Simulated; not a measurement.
## Field-gradient calculation of La7Pt3 (part 1 of 3)

La7Pt3 (20 atoms in the cell), computed with DFT, PBE, plane waves, PAW, no spin polarisation.

The structure derives from a Materials Project entry. Figures and captions count atoms from 1; the log counts them from 0 in places.

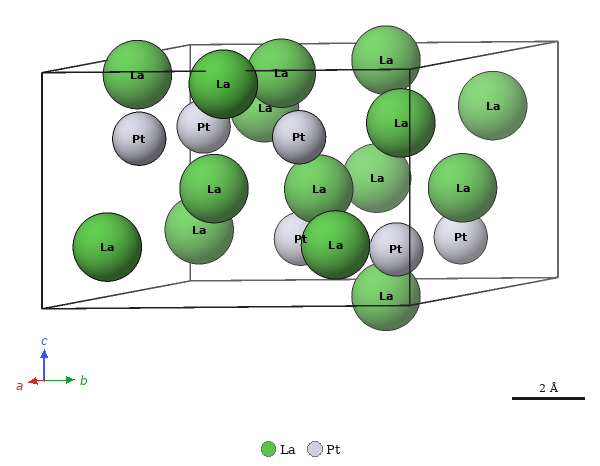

Fig. 1: The structure (spheres-only view of the cell of the calculation, seen at an oblique angle).

Input file
```yaml
crystal:
  lattice:
    - [10.3426666326, 0.0, 0.0]
    - [-5.1713333163, 8.9570120467, 0.0]
    - [0.0, 0.0, 6.622047]
  atoms:
    - { symbol: La, position: [0.6666666667, 0.3333333333, 0.46484443] }
    - { symbol: La, position: [0.3333333333, 0.6666666667, 0.96484443] }
    - { symbol: La, position: [0.25308869, 0.126544345, 0.24473024] }
    - { symbol: La, position: [0.873455655, 0.74691131, 0.24473024] }
    - { symbol: La, position: [0.873455655, 0.126544345, 0.24473024] }
    - { symbol: La, position: [0.74691131, 0.873455655, 0.74473024] }
    - { symbol: La, position: [0.126544345, 0.25308869, 0.74473024] }
    - { symbol: La, position: [0.126544345, 0.873455655, 0.74473024] }
    - { symbol: La, position: [0.07274952, 0.53637476, 0.43594851] }
    - { symbol: La, position: [0.46362524, 0.92725048, 0.43594851] }
    - { symbol: La, position: [0.46362524, 0.53637476, 0.43594851] }
    - { symbol: La, position: [0.92725048, 0.46362524, 0.93594851] }
    - { symbol: La, position: [0.53637476, 0.07274952, 0.93594851] }
    - { symbol: La, position: [0.53637476, 0.46362524, 0.93594851] }
    - { symbol: Pt, position: [0.62316834, 0.81158417, 0.19541323] }
    - { symbol: Pt, position: [0.18841583, 0.37683166, 0.19541323] }
    - { symbol: Pt, position: [0.18841583, 0.81158417, 0.19541323] }
    - { symbol: Pt, position: [0.37683166, 0.18841583, 0.69541323] }
    - { symbol: Pt, position: [0.81158417, 0.62316834, 0.69541323] }
    - { symbol: Pt, position: [0.81158417, 0.18841583, 0.69541323] }
kpoints:
  mp_grid: { grid: [4, 4, 5] }
scf:
  occupations: { method: fermi_dirac, width: 0.05 }
  convergence: { dr2_threshold: 1.0e-09 }
hamiltonian:
  xc: pbe
  pseudopotentials: { kind: paw }
output:
  forces: true
  stress: true
  populations: true
  efg: { quadrupole_moments_barn: { La: 0.206 }, contact_densities: true }
  write_density: true
  write_potential: true
  elf: true
  volumetric_format: npy
basis:
  ecutwfc: "58.8 Ry"
  ecutrho_ratio: 9
```

Run on 2 threads of Arm Neoverse V1, 112 GiB of memory available, shared host.

Run as:
```bash
dft run input.yaml --threads 2 --pin off --max-ram 5120MiB --backend cpu --events-out ev --progress --plain --runs-dir out
```

Log
```
La: projections on atomic orbitals take those of the free atom [Kr 4d10] 4f0 5s2 5p6 5d1 6s2, of charge +0.00 (hamiltonian.pseudopotentials.projection_atoms); the dataset's partial waves leave at most 1.9e-5 of an orbital's norm unspanned inside its sphere
La, Pt: output.efg is read without spin–orbit coupling, which moves field gradients at and beside such atoms by some per cent and up to a factor of two; PAW files take it under magnetization.noncollinear and magnetization.spin_orbit
Engine: dft, aarch64-unknown-linux-gnu
Pseudopotentials: kind: paw
Pseudopotential: La, paw, valence charge 11, recommended cutoff 420 eV (normal), La.paw
Pseudopotential: Pt, paw, valence charge 18, recommended cutoff 420 eV (normal), Pt.paw
Functional definition: PBE
  parameter kappa = 0.804
  parameter beta = 0.06672455060314922
  exchange = pbe_x(kappa = kappa, mu = beta*pi^2/3)
  correlation = pbe_c(beta = beta)
Crystal: 20 atoms, lattice volume = 613.462 Å³
Basis set: ecut = 800.0147556320471 eV, 31501 PW (Γ), exchange–correlation on 288×288×192 points (8 copies of the dense FFT grid, shifted against one another)
Bands: 158, of which v1, the nominal top of the filled ones, is band 131 counted from 1 (130 counted from 0)
Symmetry: 12 space group operations
Space group: P63mc (ITA 186), of the structure as read, at distance tolerance 8.5e-5 Å
k-points: 12 of 80 (time reversal used)
Non-local potential: La, projectors of the file, l = 0: 3, l = 1: 2, l = 2: 2, l = 3: 3
Non-local potential: Pt, projectors of the file, l = 0: 3, l = 1: 2, l = 2: 2, l = 3: 1
PAW form: soft (Blöchl's): semilocal exchange-correlation on the pseudo side does not see the compensation charge
PAW one-centre angular grid: La, 590 points (default); XC on 64 Gauss nodes
PAW one-centre angular grid: Pt, 590 points (default); XC on 64 Gauss nodes
Initial density: superposition of atomic densities (neutral atoms: chi_scale 0, normalization atom), corrected by the library's trained network
Initial wavefunctions: pseudopotential atomic-orbital guess
Functional: x = pbe(κ = 0.804, μ = 0.2195149727645171), c = pbe(β = 0.06672455060314922)
SCF iter   1: F=—  HF=-162654.897581 eV  |F-HF|=—  |Δ(HF+E_count)|=         —  Δρ=3.78e-3  dr2=1.47e-1  ethr=1.77e-3  ⟨swp⟩=8.4  Hψ=8715  notcnv=0
preconditioner: auto → Kerker (q_TF=auto, 2.368 Å⁻¹)  [metal: Δε(μ)=0.020 eV  Ē_g=9.823 eV  σ=0.050 eV  W_gap=0.10  n_scr=148 (ndim 8)  ℏωp=20.4 eV  f_vac=0.000  D(μ)=20.45/eV (n_scr^D=154)]
SCF iter   2: F=—  HF=-162654.908656 eV  |F-HF|=—  |Δ(HF+E_count)|=   1.11e-2  Δρ=2.06e-3  dr2=3.98e-2  ethr=5.60e-5  ⟨swp⟩=3.8  Hψ=3085  notcnv=0
SCF iter   3: F=—  HF=-162654.907477 eV  |F-HF|=—  |Δ(HF+E_count)|=   1.18e-3  Δρ=7.05e-4  dr2=5.78e-3  ethr=1.52e-5  ⟨swp⟩=3.5  Hψ=2503  notcnv=0
SCF iter   4: F=—  HF=-162654.907348 eV  |F-HF|=—  |Δ(HF+E_count)|=   1.29e-4  Δρ=2.30e-4  dr2=4.87e-4  ethr=2.20e-6  ⟨swp⟩=2.0  Hψ=2507  notcnv=0
SCF iter   5: F=—  HF=-162654.907345 eV  |F-HF|=—  |Δ(HF+E_count)|=   3.27e-6  Δρ=1.25e-4  dr2=1.61e-4  ethr=1.86e-7  ⟨swp⟩=2.1  Hψ=3190  notcnv=0
SCF iter   6: F=—  HF=-162654.907307 eV  |F-HF|=—  |Δ(HF+E_count)|=   3.75e-5  Δρ=3.69e-5  dr2=1.22e-5  ethr=6.14e-8  ⟨swp⟩=2.0  Hψ=2441  notcnv=0
SCF iter   7: F=—  HF=-162654.907535 eV  |F-HF|=—  |Δ(HF+E_count)|=   2.28e-4  Δρ=8.98e-6  dr2=8.48e-7  ethr=4.65e-9  ⟨swp⟩=2.0  Hψ=2545  notcnv=0
SCF iter   8: F=—  HF=-162654.907535 eV  |F-HF|=—  |Δ(HF+E_count)|=   8.37e-8  Δρ=2.25e-6  dr2=5.44e-8  ethr=3.24e-10  ⟨swp⟩=2.0  Hψ=2095  notcnv=0
SCF iter   9: F=—  HF=-162654.907535 eV  |F-HF|=—  |Δ(HF+E_count)|=   1.31e-9  Δρ=7.32e-7  dr2=5.87e-9  ethr=2.08e-11  ⟨swp⟩=2.0  Hψ=2530  notcnv=0
SCF iter  10: F=-162654.907535 eV  HF=-162654.907535 eV  |F-HF|=8.73e-11  |Δ(HF+E_count)|=  1.75e-10  Δρ=1.59e-7  dr2=2.20e-10  ethr=1.00e-12  ⟨swp⟩=13.3  Hψ=11380  notcnv=0
SCF 1 converged in 10 iterations: F = -162654.907535 eV  dr2 = 2.20e-10
  greatest PAW one-centre occupation: 1.000 electrons in one spin orbital (limit 2), on the Pt atom at site 18 (counted from 0), in its partial waves of l = 0
```

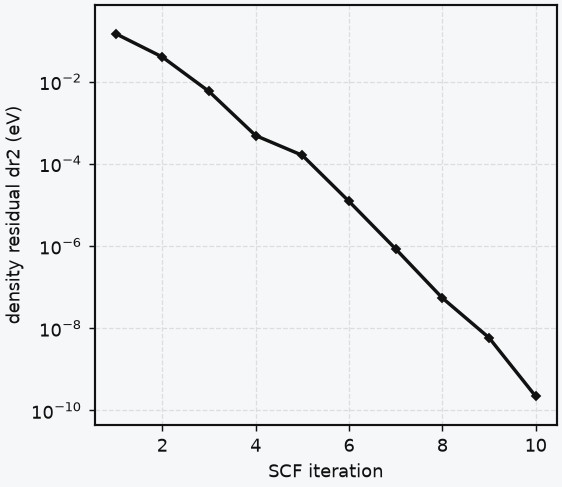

Fig. 2: Convergence of the self-consistent field: density residual dr2 against the SCF iteration. The residual falls at every step.

```
SCF converged after 10 iterations
Free energy (F): -162654.907535 eV
Harris-Foulkes:  -162654.907535 eV  (|F-HF|=8.73e-11)
Internal energy: -162654.733980 eV  (E = F + TS)
E sigma→0 (E₀):  -162654.820758 eV
Entropy (-TS):   -0.173555 eV (-8.678 meV/atom)
Fermi energy:    12.803406 eV
--- Per-component energies (eV) ---
  E_band       = -2298.275392
  E_kinetic    = 6536.185707
  E_local      = -21272.976661  (includes V_loc(G=0)·N_el)
  E_nonlocal   = 2527.813245
  E_hartree    = 8216.357138
  E_xc         = -3527.513973
  E_vxc        = -3890.292357  (∫ρ·V_xc dr)
  E_paw        = -132555.707791  (= ΣΔE_a)
  E_vpaw       = -2631.719416  (= ΣTr[D̂ρ^β])
  E_aug_tail   = -0.000003  (compensation charges beyond the density's cutoff)
  E_ewald      = -22578.891642
  E_smearing   = -0.173555  (= −TS)
  E_closure    = 0.000000  (closes the sum)
  Σ components = -162654.907535   (vs F -162654.907535, Δ=0.00e0)
--- Forces (eV/Å), atoms counted from 1 ---
  atom   1  La    -0.00000000    -0.00000000    -0.13376194
  atom   2  La    -0.00000000     0.00000000    -0.13376194
  atom   3  La     0.00714553     0.00412547    -0.00813015
  atom   4  La     0.00000000    -0.00825095    -0.00813015
  atom   5  La    -0.00714553     0.00412547    -0.00813015
  atom   6  La    -0.00714553    -0.00412547    -0.00813015
  atom   7  La     0.00000000     0.00825095    -0.00813015
  atom   8  La     0.00714553    -0.00412547    -0.00813015
  atom   9  La     0.03731771     0.02154539     0.08934996
  atom  10  La    -0.00000000    -0.04309078     0.08934996
  atom  11  La    -0.03731771     0.02154539     0.08934996
  atom  12  La    -0.03731771    -0.02154539     0.08934996
  atom  13  La     0.00000000     0.04309078     0.08934996
  atom  14  La     0.03731771    -0.02154539     0.08934996
  atom  15  Pt     0.03878434     0.02239215    -0.03663104
  atom  16  Pt     0.00000000    -0.04478430    -0.03663104
  atom  17  Pt    -0.03878434     0.02239215    -0.03663104
  atom  18  Pt    -0.03878434    -0.02239215    -0.03663104
  atom  19  Pt     0.00000000     0.04478430    -0.03663104
  atom  20  Pt     0.03878434    -0.02239215    -0.03663104
  max |Σ_I F_I| component: 8.77e-6 eV/Å
--- Stress (GPa, compression-positive) ---
        0.617898       0.000000       0.000000
       -0.000000       0.617898       0.000000
        0.000000       0.000000       0.211988
  P = ⅓ Tr σ = 0.4826 GPa (4.826 kbar)
--- PAW observables at the nuclei: V_zz in 10²¹ V/m², potentials from the cell's mean, atoms counted from 1 ---
  atom   1  La V_zz =    -6.943914   η = 0.0000   by run symmetry: allowed   C_q = -34.5880 MHz
            electrostatic potential = -9878.383110 V   contact ρ = 2247117.311358 e/Å³
  atom   2  La V_zz =    -6.943914   η = 0.0000   by run symmetry: allowed   C_q = -34.5880 MHz
            electrostatic potential = -9878.383110 V   contact ρ = 2247117.311358 e/Å³
  atom   3  La V_zz =    +9.713143   η = 0.3809   by run symmetry: allowed   C_q = +48.3817 MHz
            electrostatic potential = -9878.178374 V   contact ρ = 2247111.868420 e/Å³
  atom   4  La V_zz =    +9.713143   η = 0.3809   by run symmetry: allowed   C_q = +48.3817 MHz
            electrostatic potential = -9878.178374 V   contact ρ = 2247111.868414 e/Å³
  atom   5  La V_zz =    +9.713143   η = 0.3809   by run symmetry: allowed   C_q = +48.3817 MHz
            electrostatic potential = -9878.178374 V   contact ρ = 2247111.868420 e/Å³
  atom   6  La V_zz =    +9.713143   η = 0.3809   by run symmetry: allowed   C_q = +48.3817 MHz
            electrostatic potential = -9878.178374 V   contact ρ = 2247111.868420 e/Å³
  atom   7  La V_zz =    +9.713143   η = 0.3809   by run symmetry: allowed   C_q = +48.3817 MHz
            electrostatic potential = -9878.178374 V   contact ρ = 2247111.868414 e/Å³
  atom   8  La V_zz =    +9.713143   η = 0.3809   by run symmetry: allowed   C_q = +48.3817 MHz
            electrostatic potential = -9878.178374 V   contact ρ = 2247111.868420 e/Å³
  atom   9  La V_zz =    +8.679756   η = 0.8392   by run symmetry: allowed   C_q = +43.2344 MHz
            electrostatic potential = -9878.252181 V   contact ρ = 2247114.443305 e/Å³
  atom  10  La V_zz =    +8.679756   η = 0.8392   by run symmetry: allowed   C_q = +43.2344 MHz
            electrostatic potential = -9878.252181 V   contact ρ = 2247114.443305 e/Å³
  atom  11  La V_zz =    +8.679756   η = 0.8392   by run symmetry: allowed   C_q = +43.2344 MHz
            electrostatic potential = -9878.252181 V   contact ρ = 2247114.443305 e/Å³
  atom  12  La V_zz =    +8.679756   η = 0.8392   by run symmetry: allowed   C_q = +43.2344 MHz
            electrostatic potential = -9878.252181 V   contact ρ = 2247114.443305 e/Å³
  atom  13  La V_zz =    +8.679756   η = 0.8392   by run symmetry: allowed   C_q = +43.2344 MHz
            electrostatic potential = -9878.252181 V   contact ρ = 2247114.443305 e/Å³
  atom  14  La V_zz =    +8.679756   η = 0.8392   by run symmetry: allowed   C_q = +43.2344 MHz
            electrostatic potential = -9878.252181 V   contact ρ = 2247114.443305 e/Å³
  atom  15  Pt V_zz =   +21.354571   η = 0.7289   by run symmetry: allowed
            electrostatic potential = -16116.308668 V   contact ρ = 12084864.072311 e/Å³
  atom  16  Pt V_zz =   +21.354571   η = 0.7289   by run symmetry: allowed
            electrostatic potential = -16116.308668 V   contact ρ = 12084864.072306 e/Å³
  atom  17  Pt V_zz =   +21.354571   η = 0.7289   by run symmetry: allowed
            electrostatic potential = -16116.308668 V   contact ρ = 12084864.072311 e/Å³
  atom  18  Pt V_zz =   +21.354571   η = 0.7289   by run symmetry: allowed
            electrostatic potential = -16116.308668 V   contact ρ = 12084864.072311 e/Å³
  atom  19  Pt V_zz =   +21.354571   η = 0.7289   by run symmetry: allowed
            electrostatic potential = -16116.308668 V   contact ρ = 12084864.072306 e/Å³
  atom  20  Pt V_zz =   +21.354571   η = 0.7289   by run symmetry: allowed
            electrostatic potential = -16116.308668 V   contact ρ = 12084864.072311 e/Å³
--- Band table (eV; the first three rows and the last of 12) ---
  k-point 0: bands = ["-85.7304", "-85.7304", "-85.7304", "-85.7304", "-85.7304", "-85.7304", "-40.0040", "-40.0039", "-40.0036", "-40.0036", "-40.0035", "-40.0035", "-39.9439", "-39.9439", "-39.9438", "-39.9438", "-39.9437", "-39.9436", "-39.8841", "-39.8840", "-39.8840", "-39.8840", "-39.8839", "-39.8839", "-20.0160", "-19.9382", "-19.9382", "-19.9266", "-19.9266", "-19.9234", "-19.9044", "-19.8812", "-19.8812", "-19.8043", "-19.7817", "-19.7817", "-19.7294", "-19.7117", "-4.3260", "-4.2238", "-4.2238", "-4.0792", "-4.0792", "-4.0066", "-4.0015", "-3.9945", "-3.9618", "-3.9618", "-3.9320", "-3.9320", "-3.9146", "-3.9067", "-3.9067", "-3.8345", "-3.7258", "-3.7258", "-3.6585", "-3.6585", "-3.6448", "-3.5946", "-3.5938", "-3.5938", "-3.5541", "-3.5215", "-3.5215", "-3.4871", "-3.4568", "-3.4568", "-3.4180", "-3.3926", "-3.3839", "-3.3566", "-3.3566", "-3.3352", "-3.3352", "-3.1793", "-3.1793", "-3.1548", "-3.1548", "-3.0981", "7.7532", "8.8515", "8.8515", "8.9483", "8.9483", "8.9954", "9.0612", "9.0612", "9.0676", "9.0676", "9.0890", "9.0954", "9.0954", "9.1616", "9.1952", "9.1952", "9.2471", "9.3529", "9.4591", "9.4591", "9.4639", "9.4639", "9.4918", "9.5049", "9.5401", "9.5401", "9.5600", "9.6082", "9.6082", "9.6204", "9.6365", "9.7103", "9.7103", "9.7639", "9.9004", "9.9004", "11.0609", "11.4926", "11.4926", "11.5361", "11.7690", "11.9657", "12.3413", "12.3579", "12.3585", "12.3585", "12.5086", "12.5086", "12.6041", "12.6041", "12.7546", "13.0255", "13.0255", "13.1591", "13.1591", "13.1702", "13.1702", "13.4239", "13.4927", "13.5241", "13.5241", "13.6208", "13.6257", "13.7578", "13.7578", "13.7744", "13.8391", "13.9150", "13.9150", "13.9948", "13.9948", "14.1198", "14.1329", "14.1329", "14.1484", "14.2676", "14.2676", "14.3278"]
  k-point 1: bands = ["-85.7304", "-85.7304", "-85.7304", "-85.7304", "-85.7304", "-85.7304", "-40.0040", "-40.0039", "-40.0036", "-40.0036", "-40.0035", "-40.0035", "-39.9439", "-39.9439", "-39.9438", "-39.9438", "-39.9437", "-39.9436", "-39.8841", "-39.8840", "-39.8840", "-39.8840", "-39.8839", "-39.8839", "-20.0059", "-19.9357", "-19.9357", "-19.9309", "-19.9238", "-19.9238", "-19.8966", "-19.8757", "-19.8757", "-19.8160", "-19.7928", "-19.7928", "-19.7273", "-19.7132", "-4.2529", "-4.2268", "-4.2268", "-4.0421", "-4.0343", "-4.0343", "-4.0322", "-4.0322", "-4.0159", "-3.9743", "-3.9210", "-3.9210", "-3.8711", "-3.8711", "-3.8627", "-3.8421", "-3.6950", "-3.6950", "-3.6771", "-3.6771", "-3.6687", "-3.6609", "-3.6156", "-3.6156", "-3.5383", "-3.4892", "-3.4892", "-3.4425", "-3.4422", "-3.4422", "-3.4335", "-3.3826", "-3.3678", "-3.3678", "-3.3570", "-3.3240", "-3.3240", "-3.2032", "-3.2032", "-3.1950", "-3.1905", "-3.1905", "7.9435", "8.8377", "8.8611", "8.8611", "8.9308", "8.9308", "9.0616", "9.0616", "9.0693", "9.0693", "9.1654", "9.1654", "9.1735", "9.1755", "9.2572", "9.2592", "9.2592", "9.3539", "9.4233", "9.4233", "9.4258", "9.4258", "9.4811", "9.5233", "9.5309", "9.5532", "9.5532", "9.5980", "9.6605", "9.6659", "9.6659", "9.6979", "9.6979", "9.7715", "9.8793", "9.8793", "11.2229", "11.4279", "11.4754", "11.4754", "11.6060", "11.9593", "11.9593", "12.0096", "12.4298", "12.4546", "12.5585", "12.6659", "12.6659", "12.7450", "12.7450", "12.8647", "12.8647", "12.9585", "12.9585", "13.2369", "13.3689", "13.3689", "13.4259", "13.4399", "13.5705", "13.5705", "13.6269", "13.6469", "13.6469", "13.8633", "13.9585", "13.9585", "13.9790", "13.9790", "14.0048", "14.1742", "14.2284", "14.2611", "14.2611", "14.2820", "14.2820", "14.3367"]
```

The run behind this (20 atoms in its input) took 8.1 min on 2 threads of Arm Neoverse V1. The machine was shared, so the time is rough. The program was a development build.
